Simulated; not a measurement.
# Electron bands of ZnO

Zincite (ZnO) in the hexagonal space group P6₃mc, with a = 3.249 Å and c = 5.206 Å. The plot shows bands computed with PBE and spin–orbit coupling (a plane-wave cutoff of 420 eV and 9 × 9 × 6 k-points). Dots are the computed points. Zero is the top of the valence band.

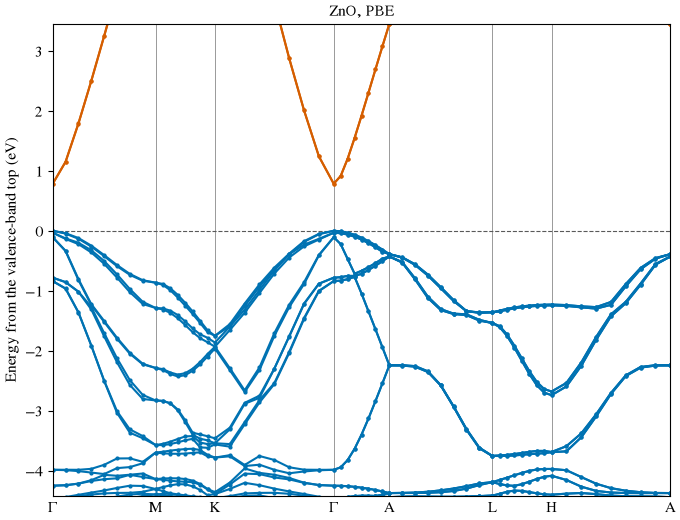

**Where on the path does the valence band peak?** At Γ.

**Where is the bottom of the conduction band?** At Γ.

**Is the gap on this path direct, and how large is it?** Direct, 0.78 eV.

Gaps from PBE tend to fall short of measured ones, often by a third or more.

Measured cost of the runs behind these results (PBE, spin-orbit, ZnO, 4 atoms, k-mesh 9×9×6, cutoff 420 eV), all on 4 threads of Arm Neoverse V2, shared host:

| run | dense mesh | wall time |
| --- | --- | --- |
| SCF | – | 8.4 s |
| SCF, dense-mesh levels and bands, from a saved state | 18×18×8 | 43 s |
